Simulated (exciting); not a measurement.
# The F K edge of RbCdF₃, electron and core hole interacting

RbCdF₃ in the cubic space group Pm3̄m; a = 4.425 Å. The absorbing F atom has two Cd at 2.21 Å as nearest neighbours. The all-electron program exciting solved the Bethe–Salpeter equation for the F K edge on LDA bands, with 35 empty bands on 4 × 4 × 4 k-points and a Lorentzian half width of 0.45 eV. One curve leaves out the interaction between the excited electron and the core hole.

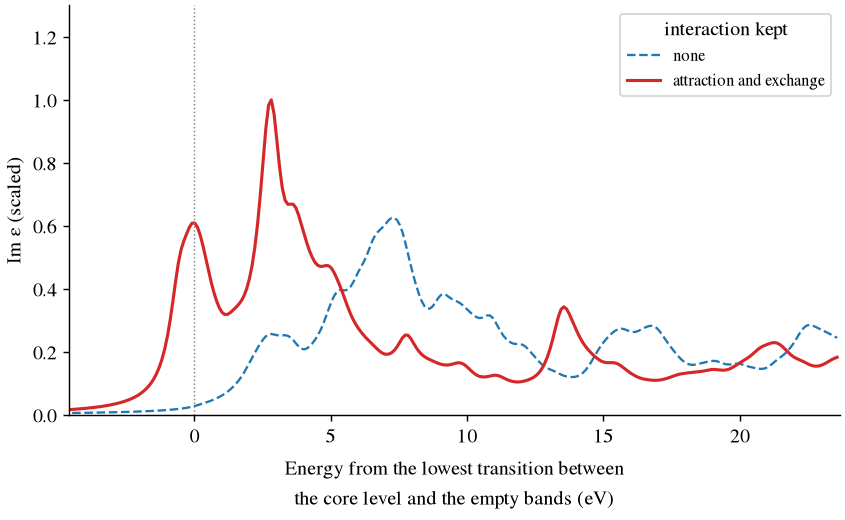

In the range drawn the curve without any interaction is highest at 7.3 eV, the one with the full interaction at 2.8 eV. Of the absorption drawn, the part below 3 eV rises from 7 to 32 %: the attraction between the electron and the hole moves weight down. The first bright line lies 0.5 eV below the plot's zero: there the electron is bound to the core hole, though the broadening merges the line with its neighbours. On 64 k-points such energies aren't converged. Fine structure above the first lines is partly a ripple of the mesh. The computed onset is no measured edge energy, so only energy differences are shown. The structure is taken as given: this run doesn't tell whether it is the form that the compound takes at room conditions.

Wall times in the study that this comes from, which may hold more runs than are used here (exciting, LDA, LAPW, RbCdF3, 5 atoms), on shared hosts:

| run | k-mesh | empty bands | hardware | runs | wall time |
| --- | --- | --- | --- | --- | --- |
| SCF | 3×3×3 | – | 4 MPI ranks of Arm Neoverse V1 | 2 | 33 to 36 s each |
| core-level BSE | 4×4×4 | 35 | 4 MPI ranks of Arm Neoverse V1 | 1 | 25 min |
| independent-particle core spectrum, from stored matrix elements | 4×4×4 | 35 | 4 threads of Arm Neoverse V1 | 1 | 3 s |

Each time is that of one step. Some steps read the files of earlier runs, which need not all be listed here.
